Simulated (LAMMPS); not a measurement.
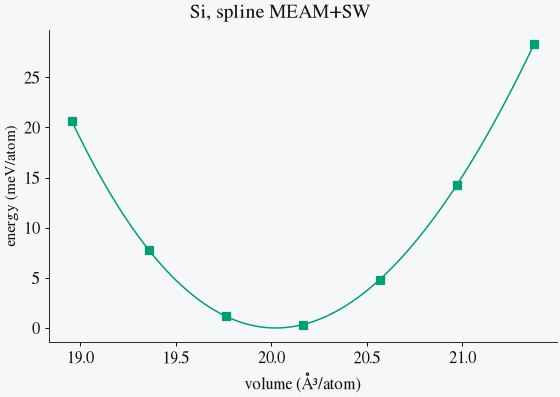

Energy against volume for Si, space group Fd-3m (No. 227).

A third-order Birch–Murnaghan fit gives V0 = 20.02 Å³/atom, B0 = 108 GPa. The energy is 20.69 meV/atom at volume 18.95 Å³/atom and 28.28 meV/atom at 21.37 Å³/atom; the lowest computed point is at volume 20.16 Å³/atom (0.34 meV/atom), in a single well.

Method: interatomic potential or force field; energies at scaled volumes of the given cell, shape and fractions fixed unless a setting frees them, counted from the fit's minimum, third-order Birch-Murnaghan fit (LAMMPS 22 Jul 2025 update 4).

- method: spline MEAM+SW
- potentials: Si.b.meam.sw.spline

Cell as given: a = 3.849 Å, b = 3.849 Å, c = 3.849 Å, α = 60.00°, β = 60.00°, γ = 60.00°; 2 atoms.

The LAMMPS run behind this took 0.11 s on one thread of Arm Neoverse N1. The command was `lmp -in in.lammps -log none -nocite`. The host was shared, so the time is rough.
